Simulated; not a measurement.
# NbVTe2N2 (model structure) sheet: optical absorption, part 2 of 2

Wanted: the polarisability per area and the absorbance of a NbVTe2N2 (model structure) sheet. The cell was made here by substitution or stacking, whether or not such a phase is known.

DFT, PBE+U, plane-wave PAW, default files, scalar-relativistic, independent-particle optical response without local fields.

So far: Set-up; Relaxation.

**3. Ground state and bands**

First the ground state: is it a metal or has it a gap?

This step: DFT, PBE+U, plane-wave PAW, default files, scalar-relativistic, ground state.

input.yaml reads:

```yaml
crystal:
  lattice:
    - [3.5260141547, 0.0, 0.0]
    - [0.0, 3.5260141547, 0.0]
    - [0.0, 0.0, 35.155035115]
  atoms:
    - { symbol: Te, position: [0.0, 0.0, 0.223620469] }
    - { symbol: Te, position: [0.5, 0.5, 0.3967386719] }
    - { symbol: Nb, position: [0.5, 0.5, 0.2812456934] }
    - { symbol: V, position: [0.0, 0.0, 0.3376124329], spin: 2.0 }
    - { symbol: "N", position: [0.5, 0.0, 0.3085888179] }
    - { symbol: "N", position: [0.0, 0.5, 0.3085888179] }
  periodic: [true, true, false]
magnetization:
  spin_polarized: true
kpoints:
  mp_grid: { grid: [8, 8, 1] }
  band_path:
    path: [[0.5, 0.5, 0.0], [0.0, 0.0, 0.0], [0.0, 0.5, 0.0], [0.5, 0.5, 0.0]]
    npoints: 20
scf:
  occupations: { method: fermi_dirac, width: 0.05 }
  n_extra_bands: 10
hamiltonian:
  xc: pbe
  pseudopotentials: { kind: paw }
  hubbard: [{ species: V, l: d, u_eff: 3.25 }]
output:
  forces: true
  stress: true
  populations: true
  write_bands: true
  write_density: true
  write_potential: true
  elf: true
  volumetric_format: npy
```

The run is started by

```sh
$ dft run input.yaml --threads 4 --pin off --max-ram 8192MiB --backend cpu --events-out ev --progress --plain --runs-dir out
```

Numbers of over 12 decimals in the logs are rounded to 6 here.

The log of the run:

```text
[...]
Crystal: 6 atoms, lattice volume = 437.075 Å³
Basis set: ecut = 420 eV, 8529 PW (Γ), exchange–correlation on 48×48×480 points (8 copies of the dense FFT grid, shifted against one another)
Bands: 44, of which v1, the nominal top of the filled ones, is band 34 counted from 1 (33 counted from 0)
Symmetry: 8 space group operations
[...]
k-points: 15 of 64
[...]
Starting moments: Σ|m| = 2 μB on 1 of 6 sites
[...]
SCF iter   1: F=—  HF=-22201.198635 eV  |F-HF|=—  |Δ(HF+E_count)|=         —  Δρ=3.99e-2 (↑3.85e-2 ↓3.99e-2)  dr2=4.88e1  dr2_m=2.00e-1  M=2.284 μB ∫|m|=2.811 μB  β_m=1.00  ethr=3.10e-3  ⟨swp⟩=16.3  Hψ=8955  notcnv=0  defer=3
[...]
SCF iter  29: F=-22192.301603 eV  HF=-22192.301603 eV  |F-HF|=6.11e-9  |Δ(HF+E_count)|=   1.48e-8  Δρ=1.07e-6 (↑1.07e-6 ↓8.49e-7)  dr2=1.12e-8  dr2_m=2.46e-9  M=1.764 μB ∫|m|=2.498 μB  ethr=1.47e-10  ⟨swp⟩=25.6  Hψ=12765  notcnv=0
SCF 1 converged in 29 iterations: F = -22192.301603 eV  dr2 = 1.12e-8
[...]
WARN: The output density's exchange-correlation potential varies sharply where the density is thin. Do not read a vacuum level from v_tot or v_xc, or from such a field of the output density. On a cell that repeats whose density bears no net charge and no dipole along the vacuum's axis use v_es (v_loc + v_h of the components); under efield.dipole_correction with no amplitude use v_es + v_field, which holds any externa [...]
NSCF: frozen V_eff on 61 k-points
SCF converged after 29 iterations
Magnetization: 1.7639 μB (34.8819 up, 33.1181 down)
Absolute magnetization: 2.4989 μB (∫|ρ↑−ρ↓|, with the PAW one-centre terms)
[...]
Per-site moments (μB) at R_I (Å): [(0.015714, 1.325167), (-0.145816, 1.339000), (0.068491, 0.828313), (1.501178, 0.840251), (-0.077762, 0.828313), (-0.077762, 0.828313)]
Free energy (F): -22192.301603 eV
[...]
Internal energy: -22192.273585 eV  (E = F + TS)
E sigma→0 (E₀):  -22192.287594 eV
Entropy (-TS):   -0.028018 eV (-4.670 meV/atom)
Fermi energy:    -5.184766 eV
[...]
--- Forces (eV/Å), atoms counted from 1 ---
  atom   1  Te    -0.00000000    -0.00000000    -0.00211438
  atom   2  Te     0.00000000     0.00000000     0.00484242
  atom   3  Nb     0.00000000    -0.00000000     0.00351854
  atom   4  V     -0.00000000    -0.00000000    -0.00523491
  atom   5  N     -0.00000000     0.00000000    -0.00055760
  atom   6  N      0.00000000     0.00000000    -0.00055760
  max |Σ_I F_I| component: 1.04e-4 eV/Å
--- 2D stress c σ (N/m, compression-positive) ---
        0.000267       0.000000       0.000000
        0.000000       0.000267       0.000000
        0.000000       0.000000       0.000000
  P = ½ c Tr σ = 0.0003 N/m
--- Band table (eV; the first three rows and the last of 30) ---
  k-point 0 ↑: bands = [... 30 lower, -6.8451, -6.2639, -4.7728, -4.7728, -4.3126, -4.3126, -4.1641, -3.0481, ... 6 higher]
  k-point 1 ↑: bands = [... 30 lower, -6.5198, -6.3900, -5.9138, -5.2276, -4.7982, -4.2435, -3.8417, -2.7341, ... 6 higher]
  k-point 2 ↑: bands = [... 30 lower, -6.8917, -6.3860, -6.3211, -5.8654, -4.7033, -3.9892, -3.3314, -3.1345, ... 6 higher]
  k-point 14 ↓: bands = [... 30 lower, -7.1689, -6.2257, -5.9622, -5.7053, -4.7072, -3.4392, -3.4392, -2.9678, ... 6 higher]
  the weakly bound empty levels are not read free of the cell's end (hubbard_term)
Occupation matrices written to <dir>
--- Löwdin populations: 6 sites ---
  site symbol       q [e]    m [muB]
     0     Te     16.1357     0.0176
     1     Te     16.2153    -0.2133
     2     Nb     12.1065     0.1414
     3      V     11.9764     2.0252
     4      N      5.6593    -0.1102
     5      N      5.6593    -0.1102
  spilling = 0.003640 (of n_electrons = 68.000000)
```

Elapsed: 62 s, on 4 threads of Arm Neoverse V2, shared host; peak memory 2 GiB.

The column dr2 measures how far the density is from self-consistency, as an energy; F and HF (Harris–Foulkes) agree once it is small.

Read-outs, printed or worked out from the files:

```
free energy            : -22192.3016 eV
Fermi energy           : -5.185 eV
magnetization          : 1.764 μB
absolute magnetization : 2.499 μB
site moments           : 0.01571, -0.1458, 0.06849, 1.501, -0.07776, -0.07776 μB
electrons              : 68
symmetry operations    : 8
gap on the path        : 0 eV
```

There are states at the Fermi level within the smearing, so the occupations stay smeared and the carriers get a Drude term. The cell is left with forces up to 0.01 eV/Å after its relaxation.

Both spins together. Electronic bands along the path, in eV, zero at the Fermi level; # counts the bands kept:

```
point    #25    #26    #27    #28    #29   #30   #31   #32
    M  -1.04  -1.01  -0.81  -0.78  -0.52  0.25  0.48  0.78
    Γ   0.49   0.49   0.83   0.83   0.84  0.87  0.87  1.02
    X  -1.13  -0.86   0.49   0.79   1.45  1.49  1.61  1.95
    M  -1.04  -1.01  -0.81  -0.78  -0.52  0.25  0.48  0.78
```

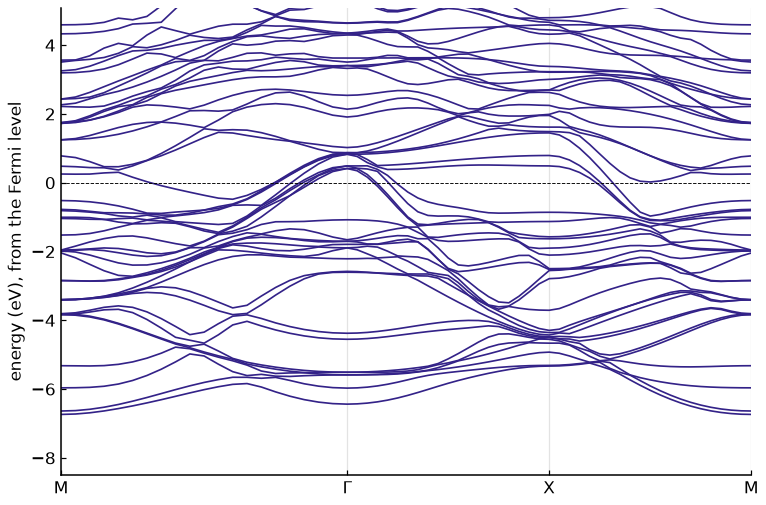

Electronic bands along the path.

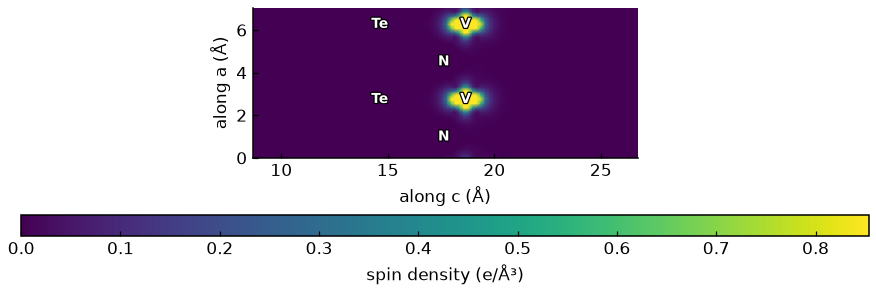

Spin density in the ca plane at fractional y = 0.000, with atoms of Te and V and N within 0.2 Å of it. The map starts off the cell's origin, so that atoms lie inside it. The far vacuum is left out of the map.

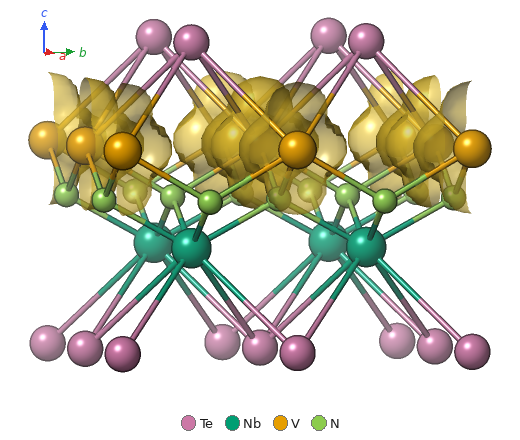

Surface of spin density = 0.063 e/Å³, which holds about 70 % of the integral of its size. 2×2×1 cells are drawn.

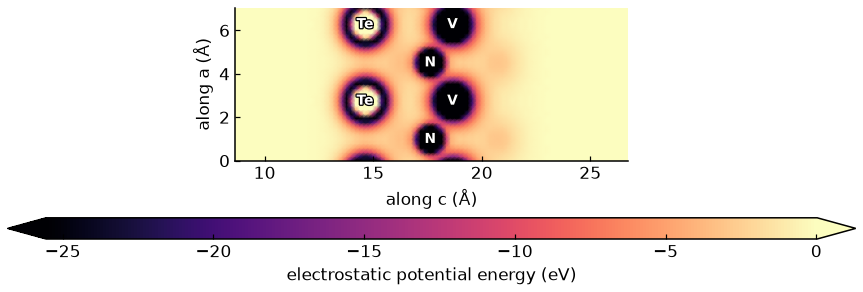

Electrostatic potential energy in the ca plane at fractional y = 0.000, with atoms of Te and V and N within 0.2 Å of it. With pseudopotentials it is smooth inside the atoms' cores, unlike the true potential. The map starts off the cell's origin, so that atoms lie inside it. The far vacuum is left out of the map.

**4. Spectrum**

The spectrum is a sum over vertical transitions between filled and empty bands at the fixed density, so many empty bands are needed.

This step: DFT, PBE+U, plane-wave PAW, default files, scalar-relativistic, independent-particle optical response without local fields.

input.yaml, the sections that differ from step 3:

```yaml
kpoints:
  mp_grid: { grid: [10, 10, 1] }
scf:
  occupations: { method: fermi_dirac, width: 0.1 }
output:
  optics:
    e_range: [0, 12]
    de: 0.05
    sigma: 0.1
    drude_damping: 0.05
    nscf_kmesh: { grid: [14, 14, 1] }
    bands: { spectra_wanted_up_to: 12 }
# crystal, magnetization, hamiltonian: as in step 3
```

The log of the run:

```text
[...]
Crystal: 6 atoms, lattice volume = 437.075 Å³
Basis set: ecut = 420 eV, 8529 PW (Γ)
Bands: 42, of which v1, the nominal top of the filled ones, is band 34 counted from 1 (33 counted from 0)
Symmetry: 8 space group operations
[...]
k-points: 21 of 100
[...]
Starting moments: Σ|m| = 2 μB on 1 of 6 sites
[...]
SCF iter   1: F=—  HF=-22201.296313 eV  |F-HF|=—  |Δ(HF+E_count)|=         —  Δρ=3.99e-2 (↑3.85e-2 ↓3.99e-2)  dr2=5.01e1  dr2_m=2.04e-1  M=2.233 μB ∫|m|=2.821 μB  β_m=1.00  ethr=3.10e-3  ⟨swp⟩=13.0  Hψ=10770  notcnv=0
[...]
SCF iter  35: F=-22192.363864 eV  HF=-22192.363864 eV  |F-HF|=1.60e-10  |Δ(HF+E_count)|=  4.98e-10  Δρ=1.71e-8 (↑1.71e-8 ↓6.98e-9)  dr2=5.44e-12  dr2_m=3.29e-13  M=1.774 μB ∫|m|=2.490 μB  ethr=1.00e-12  ⟨swp⟩=9.1  Hψ=6261  notcnv=0
SCF 1 converged in 35 iterations: F = -22192.363864 eV  dr2 = 5.44e-12
[...]
WARN: output.optics: on 2 of the rows wanted, those up to 12.000 eV, the energy-loss function is not bounded in the bands left out, and is left empty along some axis. In full: what the bands over the 116 summed would add to eps1, eps2 and the energy-loss function is held between a lower and an upper bound (8 Lanczos steps). eps1, eps2 and their loss function (loss_summed_bands) are given on every row as the summed ba [...]
SCF converged after 35 iterations
Magnetization: 1.7744 μB (34.8872 up, 33.1128 down)
Absolute magnetization: 2.4915 μB (∫|ρ↑−ρ↓|, with the PAW one-centre terms)
[...]
Per-site moments (μB) at R_I (Å): [(-0.000171511, 1.325167), (-0.135411, 1.339000), (0.072378, 0.828313), (1.506384, 0.840251), (-0.078186, 0.828313), (-0.078186, 0.828313)]
Free energy (F): -22192.363864 eV
[...]
Internal energy: -22192.283468 eV  (E = F + TS)
E sigma→0 (E₀):  -22192.323666 eV
Entropy (-TS):   -0.080396 eV (-13.399 meV/atom)
Fermi energy:    -5.118391 eV
[...]
--- Band table (eV; the first three rows and the last of 42) ---
  k-point 0 ↑: bands = [... 30 lower, -6.8328, -6.2651, -4.7890, -4.7890, -4.3040, -4.3040, -4.1826, -3.0714, ... 4 higher]
  k-point 1 ↑: bands = [... 30 lower, -6.5690, -6.3306, -5.6188, -4.9520, -4.8109, -4.2771, -3.9451, -2.8045, ... 4 higher]
  k-point 2 ↑: bands = [... 30 lower, -6.7484, -6.4138, -6.3997, -5.7396, -4.7600, -4.1113, -3.5410, -2.8714, ... 4 higher]
  k-point 20 ↓: bands = [... 30 lower, -7.1630, -6.2148, -6.0291, -5.6429, -4.7283, -3.4788, -3.4788, -2.9009, ... 4 higher]
  the weakly bound empty levels are not read free of the cell's end (hubbard_term)
Occupation matrices written to <dir>
```

The job ended after 8.8 min (4 threads; peak memory 4.3 GiB; 32 min of CPU time).

Numbers from this step:

| Property | Result |
| --- | --- |
| magnetization | 1.774 μB |
| absolute magnetization | 2.491 μB |
| site moments | -1.72e-4, -0.1354, 0.07238, 1.506, -0.07819, -0.07819 μB |
| strongest absorbance peak | 4.124 eV |
| peak absorbance | 19.24 % |
| bands summed | 116 |
| spectra valid up to | 20.60 eV |
| program's estimate of the k-sum error in Im epsilon | 0.1 % |
| electrons in the f-sum | 40.36 |

Absorbance of the free sheet, E ∥ x or y against photon energy; read off at these points:

| photon energy (eV) | absorbance of the free sheet, E ∥ x or y (%) |
| --- | --- |
| 0.50 | 5.46 |
| 1.00 | 4.09 |
| 1.50 | 8.02 |
| 2.00 | 8.05 |
| 2.50 | 10.3 |
| 3.00 | 16.7 |
| 3.50 | 15.2 |
| 4.00 | 17.8 |
| 4.10 | 19.2 |
| 4.50 | 16.4 |
| 5.00 | 12.4 |
| 5.50 | 12.8 |
| 6.00 | 13.7 |
| 6.50 | 12.6 |
| 7.00 | 14.5 |
| 7.35 | 16.1 |
| 7.50 | 15.2 |
| 8.00 | 15.6 |
| 8.15 | 16.5 |
| 8.50 | 14.3 |
| 9.00 | 14.7 |
| 9.10 | 15.3 |
| 9.50 | 9.95 |
| 10.00 | 9.17 |
| 10.50 | 7.37 |
| 11.00 | 6.62 |
| 11.50 | 7.01 |
| 12.00 | 7.32 |

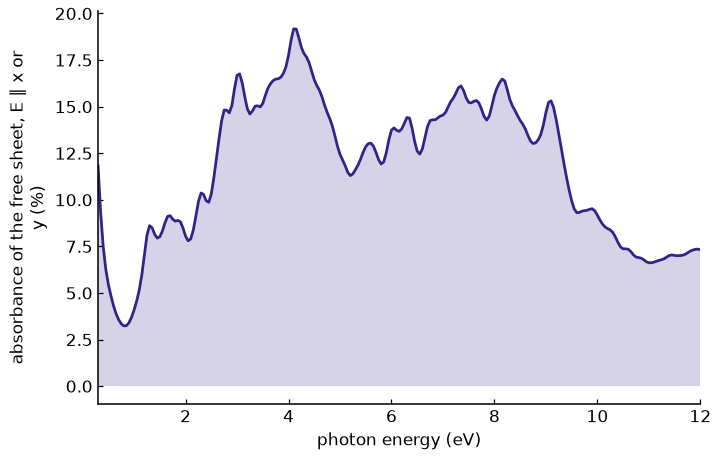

Absorbance of the free sheet, E ∥ x or y, plotted against photon energy.

The Im polarisability per area, E ∥ x or y has structure finer than the step of the table below, so its rows give means over 0.5 eV, whole bins alone (the curve runs from 0.3 to 12 eV). Peaks (eV: height): 1.30: 11.4, 3.00: 10.6.

The Im polarisability per area, E ∥ x or y by photon energy; means over each step:

```
photon energy (eV)  Im polarisability per area, E ∥ x or y (Å)
               1.0                                        7.49
               1.5                                        9.83
               2.0                                        7.43
               2.5                                        8.11
               3.0                                        9.73
               3.5                                        8.29
               4.0                                        8.59
               4.5                                        7.02
               5.0                                        4.62
               5.5                                        4.08
               6.0                                        3.99
               6.5                                        3.80
               7.0                                        3.91
               7.5                                        3.88
               8.0                                        3.62
               8.5                                        3.12
               9.0                                        2.91
               9.5                                        1.98
              10.0                                        1.58
              10.5                                        1.23
              11.0                                        1.04
              11.5                                        1.03
```

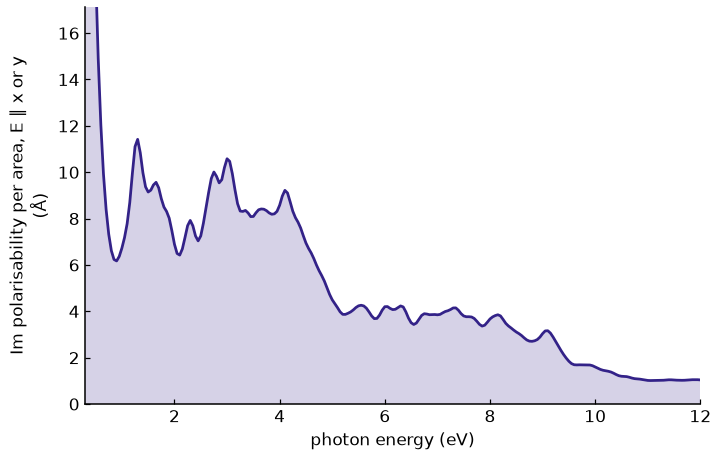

Im polarisability per area, E ∥ x or y, plotted against photon energy.

Re polarisability per area, E ∥ x or y against photon energy:

```
photon energy (eV)  Re polarisability per area, E ∥ x or y (Å)
                 1                                       -16.6
                 2                                       -2.02
                 3                                       0.586
                 4                                      -0.478
                 5                                       -2.99
                 6                                       -1.13
                 7                                       -1.20
                 8                                       -1.58
                 9                                       -2.05
                10                                       -2.30
                11                                       -1.72
                12                                       -1.53
```

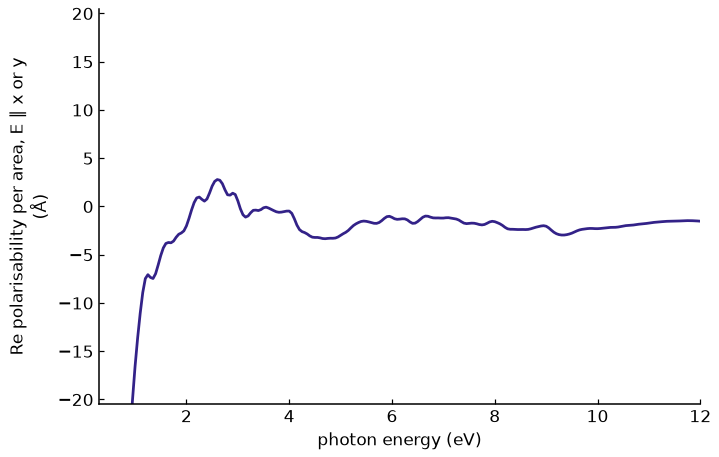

Re polarisability per area, E ∥ x or y, plotted against photon energy.

**5. Summary of results**

```
gap on the path           : 0 eV
strongest absorbance peak : 4.12 eV
peak absorbance           : 19.2 %
```

**Reading.** At this level (PBE+U, independent particles) the NbVTe2N2 sheet is metallic or nearly so and absorbs 9.9 % of green light at normal incidence. In the base run the highest peak of the absorbance, the carriers’ rise at the lowest energies apart, is 19.2 % of normally incident light, at 4.12 eV (E ∥ x, up to 12 eV). The carriers' damping of 0.05 eV is typed, not computed; it shapes the response at the lowest energies. Spin-orbit coupling is left out although heavy atoms are present. The magnetic state comes from one start and need not be the lowest. In the base run the cell is 35.2 Å high, and the in-plane polarisability is (ε − 1) times that height over 4π; a run in another cell uses its own height. The Fermi-Dirac width of 0.1 eV acts as an electron temperature of 1200 K in the carriers' term. Besides steps told in other documents, this task had 1 step that ran out of time; those not told in a step above aren't shown.

[Logs are printed without paths, hosts, clocks, repeated set-up lines and the standing remarks that a program may print on its own settings, such as how far it seeks lower states.]

[Hosts, paths, dates, database ids (printed as entryN), source tags and the programs' standing remarks are cut or masked in the printed files.]
